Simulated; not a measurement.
# BN: the dielectric function

BN (space group P6₃/mmc, No. 194), with a = 2.498 Å and c = 6.636 Å. The response was computed with PBEsol, from independent transitions between the bands, on a mesh of 15 × 15 × 5 k-points with the bands interpolated in between, with Gaussian lines of 0.17 eV full width.

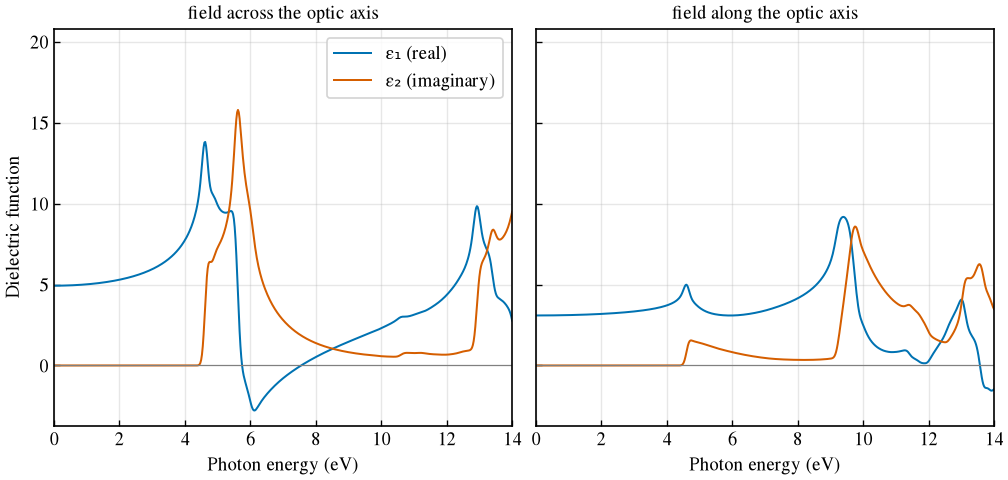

With the ions held still, the dielectric constant at zero frequency is 4.93 with the field across the optic axis; its root, 2.22, is the refractive index between the lattice vibrations and the gap. ε₂ is largest at 5.6 eV, where it reaches 15.8. ε₁ is negative from 5.8 to 7.6 eV; at normal incidence a surface reflects 20 to 47 % of that light. With the field along the optic axis, ε₁ starts from 3.09 (an index of 1.76). ε₂ is largest at 9.8 eV, where it reaches 8.58, with further clear peaks at 4.7 and 13.6 eV. ε₁ turns negative at 13.6 eV. The smallest vertical gap is 4.60 eV.

Excitons are missing, so measured absorption is stronger near its onset. Local fields are left out too. The smallest gap of all, 4.14 eV, is indirect; the weak absorption that sets in there needs phonons and is missing here. PBEsol as a rule gives too small gaps, so direct absorption probably starts at a higher energy in the real crystal.

Measured cost: 9.3 s on 4 threads of Arm Neoverse V2, shared host (SCF, optical response and bands, PBEsol, BN, 4 atoms, k-mesh 10×10×4, cutoff 420 eV, dense mesh 15×15×5).
